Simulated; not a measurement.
# Mo(CH)F3 (CHF₃Mo): single points with varied inputs

Aim: run Mo(CH)F3 (CHF₃Mo) under a spread of inputs, and see what each costs and gives.

Computed with an electronic-structure code, Gaussian basis. Level: the settings change from run to run.

1 further run of the same task is left out (set aside as unsound or not needed).

## Step 1: The relaxed structure

The structure was relaxed beforehand with PBE-D4/def2-SVP. Mo takes a core potential in def2 sets; no spin-orbit term is included.

6 atoms, charge 0, spin multiplicity 1.

Atoms are counted from 1 here; the program's logs count them from 0.

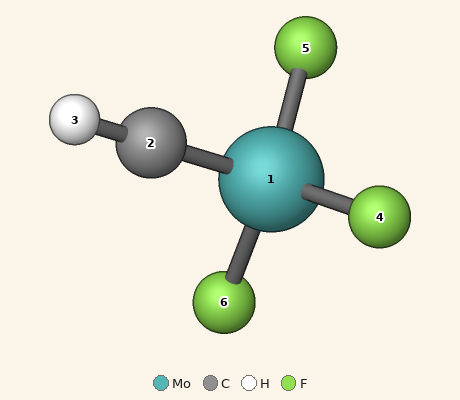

The geometry (molybdenum teal, carbon grey, hydrogen white, fluorine green); atoms are numbered from 1 in the order of the file.

## Step 2: wB97M-V/def2-SVPD

Options: unrestricted orbitals.

in.yaml reads:

```yaml
crystal:
  periodic: [false, false, false]
  atoms:
    - {symbol: Mo, position_ang: [-0.009282, -0.006144, -0.530295]}
    - {symbol: C, position_ang: [0.018008, 0.014084, 1.192554]}
    - {symbol: H, position_ang: [0.041062, 0.027875, 2.293196]}
    - {symbol: F, position_ang: [1.784774, -0.006871, -1.014721]}
    - {symbol: F, position_ang: [-0.922666, 1.546238, -0.988823]}
    - {symbol: F, position_ang: [-0.911895, -1.575182, -0.951911]}
basis:
  gaussian: {orbitals: def2-SVPD}
magnetization: {spin_polarized: true, initial_magnetization: 0}
hamiltonian: {xc: {name: wB97M-V}}
output: {forces: true}
```

Launch:

```console
$ dft run in.yaml --threads 4 --pin off --events-out ev --progress --plain --max-ram 3916MiB
```

The log of the run, cut to the lines that bear on the results:

```text
Functional definition: wB97M-V
  name "wB97M-V"
  cite "Mardirossian & Head-Gordon, J. Chem. Phys. 144, 214110 (2016) doi:10.1063/1.4952647"
  cite "Becke, J. Chem. Phys. 107, 8554 (1997) doi:10.1063/1.475007"
  cite "Vydrov & Van Voorhis, J. Chem. Phys. 133, 244103 (2010) doi:10.1063/1.3521275"
  # Of w^i u^j: cxij and so on, Table III.
[...]
  gx(w, u) = 1 - cx + cx01*u + cx10*w
  gss(w, u) = css00 + css04*u^4 + css10*w + css20*w^2 + css43*w^4*u^3
  gos(w, u) = cos00 + cos10*w + (cos20 + cos21*u)*w^2 + (cos60 + cos61*u)*w^6
[...]
      + integral(e_c_pw_mod_opposite_spin*gos(b97_w_opposite, b97_u_opposite)) + vv10(b, c)
1109 factors; their error is unknown
367 factors; integrals over basis functions are off by at most 1.8e-5 eV
[...]
mean field -11050.20147124 eV, -406.0874139725 hartree, gradient 1.0e-5 eV, S^2 0.000000; 1 other end points of the search recorded, 0 dependent functions left out
[...]
reference -11050.20154104 eV, -406.0874165377 hartree; 24, 24 occupied and 107, 107 virtual orbitals, 1109 factors
Total energy: -11050.20154104 eV, -406.0874165377 hartree
Atom 0 at    -0.009282    -0.006144    -0.530295 Å, force     0.008089     0.013192     1.471116 eV/Å
Atom 1 at     0.018008     0.014084     1.192554 Å, force    -0.000614    -0.010014    -1.127009 eV/Å
Atom 2 at     0.041062     0.027875     2.293196 Å, force    -0.014126    -0.005456    -0.340862 eV/Å
Atom 3 at     1.784774    -0.006871    -1.014721 Å, force     0.047784     0.001430    -0.000383 eV/Å
Atom 4 at    -0.922666     1.546238    -0.988823 Å, force    -0.020229     0.035687    -0.001642 eV/Å
Atom 5 at    -0.911895    -1.575182    -0.951911 Å, force    -0.020904    -0.034838    -0.001221 eV/Å
Dipole moment:     0.006494     0.004232     0.303527 e Å
```

Run time: 17 s. Hardware: 4 threads of Arm Neoverse V2, shared host; peak memory 0.68 GiB.

Largest force 1.471 eV/Å, dipole 1.46 D, ⟨S²⟩ 0.000.

## Step 3: PBE0/def2-TZVP

Options: unrestricted orbitals, coordinates scaled by 0.92, the search for lower states set to off.

in.yaml reads:

```yaml
crystal:
  periodic: [false, false, false]
  atoms:
    - {symbol: Mo, position_ang: [-0.008539, -0.005653, -0.487871]}
    - {symbol: C, position_ang: [0.016567, 0.012957, 1.097149]}
    - {symbol: H, position_ang: [0.037777, 0.025645, 2.109741]}
    - {symbol: F, position_ang: [1.641992, -0.006321, -0.933544]}
    - {symbol: F, position_ang: [-0.848853, 1.422539, -0.909717]}
    - {symbol: F, position_ang: [-0.838944, -1.449168, -0.875758]}
basis:
  gaussian: {orbitals: def2-TZVP}
magnetization: {spin_polarized: true, initial_magnetization: 0}
hamiltonian: {xc: {name: PBE0}}
scf: {lower_state_search: off}
```

Launched as before.

The log of the run, cut to the lines that bear on the results:

```text
Functional definition: PBE0
  name "PBE0"
  cite "Adamo & Barone, J. Chem. Phys. 110, 6158 (1999) doi:10.1063/1.478522"
  cite "Perdew, Burke & Ernzerhof, Phys. Rev. Lett. 77, 3865 (1996) doi:10.1103/PhysRevLett.77.3865"
  parent pbe
[...]
1070 factors; their error is unknown
[...]
mean field -11055.38950707 eV, -406.2780707725 hartree, gradient 2.1e-6 eV, S^2 0.000000; 0 other end points of the search recorded, 0 dependent functions left out
reference -11055.38954613 eV, -406.2780722081 hartree; 24, 24 occupied and 146, 146 virtual orbitals, 1070 factors
Total energy: -11055.38954613 eV, -406.2780722081 hartree
Checks for a lower state left out: stability, starts, cluster_reference, orbital_swaps, neighbouring_geometries, increment
```

Run time: 2 s. Hardware: 4 threads of Arm Neoverse V2, shared host.

⟨S²⟩ 0.000.

## Step 4: PBE/def2-mTZVP

Set apart from the defaults: multiplicity 3, D3(BJ) with three-body dispersion.

in.yaml reads:

```yaml
crystal:
  periodic: [false, false, false]
  atoms:
    - {symbol: Mo, position_ang: [-0.009282, -0.006144, -0.530295]}
    - {symbol: C, position_ang: [0.018008, 0.014084, 1.192554]}
    - {symbol: H, position_ang: [0.041062, 0.027875, 2.293196]}
    - {symbol: F, position_ang: [1.784774, -0.006871, -1.014721]}
    - {symbol: F, position_ang: [-0.922666, 1.546238, -0.988823]}
    - {symbol: F, position_ang: [-0.911895, -1.575182, -0.951911]}
basis:
  gaussian: {orbitals: def2-mTZVP}
magnetization: {spin_polarized: true, initial_magnetization: 2}
hamiltonian: {xc: {name: PBE}, dispersion: d3bjatm}
scf: {omitted_lower_state_checks: [starts]}
```

The command is unchanged.

The log of the run:

```text
Functional definition: PBE
  name "PBE"
  cite "Perdew, Burke & Ernzerhof, Phys. Rev. Lett. 77, 3865 (1996) doi:10.1103/PhysRevLett.77.3865"
  parent pbe
  parameter kappa = 0.804
  parameter beta = 0.06672455060314922
  exchange = pbe_x(kappa = kappa, mu = beta*pi^2/3)
  correlation = pbe_c(beta = beta)
these checks for a lower state are left out or cut short: starts
952 factors; their error is unknown
mean field evaluation 1: about -11044.1651 eV, gradient 5.5e1 eV
mean field evaluation 2: about -10949.1372 eV, gradient 1.6e2 eV
mean field evaluation 4: about -11051.6738 eV, gradient 3.1e1 eV
mean field evaluation 8: about -11055.2514 eV, gradient 1.7e0 eV
mean field evaluation 16: about -11055.2492 eV, gradient 1.4e-1 eV
mean field evaluation 32: about -11055.2543 eV, gradient 4.0e-5 eV
mean field -11055.25427922 eV, -406.2731012408 hartree, gradient 4.2e-6 eV, S^2 2.002882; 0 other end points of the search recorded, 0 dependent functions left out
reference -11055.25433803 eV, -406.2731034022 hartree; 25, 23 occupied and 87, 89 virtual orbitals, 952 factors
Total energy: -11055.36965296 eV, -406.2773411476 hartree
Checks for a lower state left out: starts
```

Wall time 4.8 s (4 threads of Arm Neoverse V2, shared host).

⟨S²⟩ 2.003.

## Step 5: HSE06/def2-TZVPP

Set apart from the defaults: D4 dispersion, the search for lower states set to off.

in.yaml: that of step 4 with these lines changed.

```diff
@@ -10,5 +10,4 @@
 basis:
-  gaussian: {orbitals: def2-mTZVP}
-magnetization: {spin_polarized: true, initial_magnetization: 2}
-hamiltonian: {xc: {name: PBE}, dispersion: d3bjatm}
-scf: {omitted_lower_state_checks: [starts]}
+  gaussian: {orbitals: def2-TZVPP}
+hamiltonian: {xc: {name: HSE06}, dispersion: d4}
+scf: {lower_state_search: off}
```

Launched as before.

The log of the run, cut to the lines that bear on the results:

```text
Functional definition: HSE06
  name "HSE06"
  cite "Heyd, Scuseria & Ernzerhof, J. Chem. Phys. 118, 8207 (2003) doi:10.1063/1.1564060"
  cite "Krukau, Vydrov, Izmaylov & Scuseria, J. Chem. Phys. 125, 224106 (2006) doi:10.1063/1.2404663"
  cite "Heyd & Scuseria, J. Chem. Phys. 120, 7274 (2004) doi:10.1063/1.1668634"
  cite "Ernzerhof & Perdew, J. Chem. Phys. 109, 3313 (1998) doi:10.1063/1.476928"
  cite "Perdew, Burke & Ernzerhof, Phys. Rev. Lett. 77, 3865 (1996) doi:10.1103/PhysRevLett.77.3865"
  parent pbe
[...]
  # The whole range is PBE's own exchange, as in plane waves. The composition of these papers is wPBEh.
[...]
1076 factors; their error is unknown
85 factors; integrals over basis functions are off by at most 1.4e-6 eV
[...]
mean field -11056.89716494 eV, -406.3334761776 hartree, gradient 4.9e-6 eV, S^2 0.000000; 0 other end points of the search recorded, 0 dependent functions left out
reference -11056.89722402 eV, -406.3334783485 hartree; 24, 24 occupied and 170, 170 virtual orbitals, 1076 factors
Total energy: -11056.99768644 eV, -406.3371702744 hartree
Checks for a lower state left out: stability, starts, cluster_reference, orbital_swaps, neighbouring_geometries, increment
```

Run time: 1.6 s. Hardware: 4 threads of Arm Neoverse V2, shared host.

## Step 6: The runs in one table

```
            level  charge  multiplicity  geometry  functions  energy (eV)   time
wB97M-V/def2-SVPD       0             1   relaxed        131   -11050.202   17 s
   PBE0/def2-TZVP       0             1    scaled        170   -11055.390    2 s
   PBE/def2-mTZVP       0             3   relaxed        112   -11055.370  4.8 s
 HSE06/def2-TZVPP       0             1   relaxed        194   -11056.998  1.6 s
```

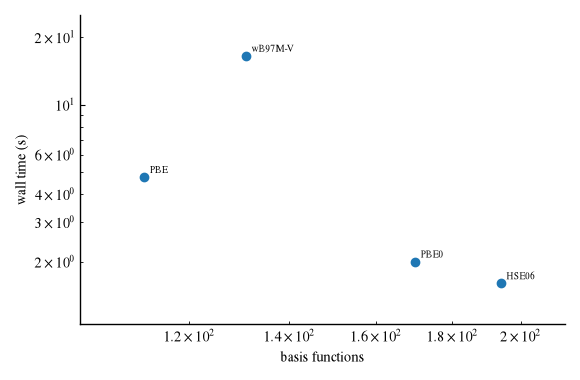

Wall time against the number of basis functions (shared host).

## Step 7: Outcome

| quantity | value |
| --- | --- |
| runs | 4 |
| quickest | HSE06/def2-TZVPP, 1.6 s |
| slowest | wB97M-V/def2-SVPD, 17 s |
| spread of total energies, same state and geometry | 6.8 eV |

wB97M-V/def2-SVPD took 10 times as long as HSE06/def2-TZVPP. The jobs differ in tasks and options as well as level. Total energies at one charge and spin differ by 7 eV between levels, so only differences within one level mean anything. At the PBE-D4/def2-SVP geometry and in the same state, runs without warnings or point charges leave forces up to 1.47 eV/Å (wB97M-V/def2-SVPD).
